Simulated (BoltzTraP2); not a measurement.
# BaC₂: S against the chemical potential

BaC₂ (space group R3̄m, No. 166), a = 5.083 Å and c = 7.362 Å. Bands from the unnamed code with PBEsol, interpolated and summed by BoltzTraP2 with a constant relaxation time.

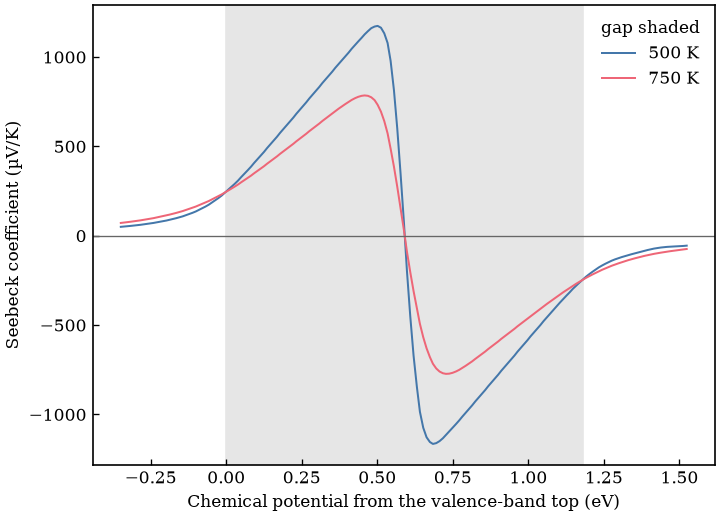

At 500 K S reaches 1174 µV/K on the hole side of the gap and −1165 µV/K on the electron side. It passes through zero at 0.59 eV, where the parts of holes and electrons cancel, close to the middle of the gap. The rule of Goldsmid and Sharp, E_g ≈ 2e|S|T at the largest |S|, gives 1.17 eV; the gap of these bands is 1.18 eV. PBEsol tends to make gaps too small, and the peaks with them. Whether BaC₂ takes this structure at room conditions isn't tested here.

Values given without a source come from calculations.

Wall times in the study that this comes from, which may hold more runs than are used here (PBEsol, BaC2, 3 atoms), all on 2 threads of Arm Neoverse V2, shared host:

| program | run | k-mesh | cutoff | dense mesh | wall time |
| --- | --- | --- | --- | --- | --- |
| unnamed code | cell relaxation | 9×9×9 | 420 eV | – | 7.7 s |
| unnamed code | SCF, dense-mesh levels and bands, from a saved state | 9×9×9 | 420 eV | 18×18×18 | 11 s |
| BoltzTraP2 | BoltzTraP2 interpolation and integration | – | – | 18×18×18 | 5 s |
